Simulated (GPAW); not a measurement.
# YCu: near-edge structure at the Cu L₃ edge

YCu in the cubic space group Pm3̄m, with a = 3.458 Å. The nearest neighbours of the Cu atom in question are eight Y at 2.99 Å and six Cu at 3.46 Å. GPAW gave the spectrum, with LDA and dipole transitions into the empty bands. One of the 8 atoms of the repeated cell carries a core hole, and the excited electron sits in the lowest empty state. Each line is drawn as a Gaussian of 0.9 eV full width that widens to 3.5 eV at 25 eV.

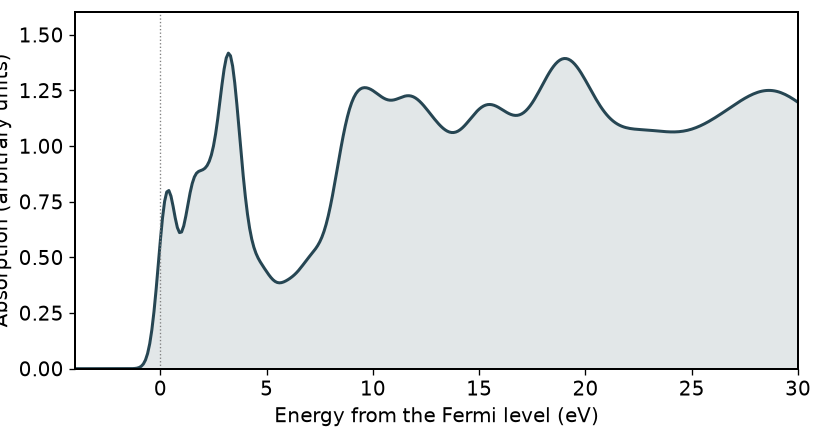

The highest maxima, equal to within 3 %, lie 3.2 and 19.0 eV above the Fermi level; the next highest stand at 9.6 eV, 11.7 eV, 15.5 eV and 28.6 eV. Half of the greatest height is reached at 0.1 eV. The L₂ edge, which follows at higher energy, isn't included. With holes 6.0 Å apart the shape may not be converged with the size of the cell. The run says nothing on whether this crystal structure is the stable one.

Unless a measurement is named, the values are calculated.

What the underlying runs cost (GPAW, LDA, YCu, cutoff 430 eV), all on 4 MPI ranks of Intel Xeon Platinum 8488C (Sapphire Rapids), shared host:

| run | atoms | k-mesh | spectrum's k-mesh | empty bands | core hole | wall time |
| --- | --- | --- | --- | --- | --- | --- |
| SCF | 2 | 7×7×7 | – | – | – | 7.1 s |
| core-level spectrum | 8 | 5×5×5 | 6×6×6 | 121 | XCH | 90 s |
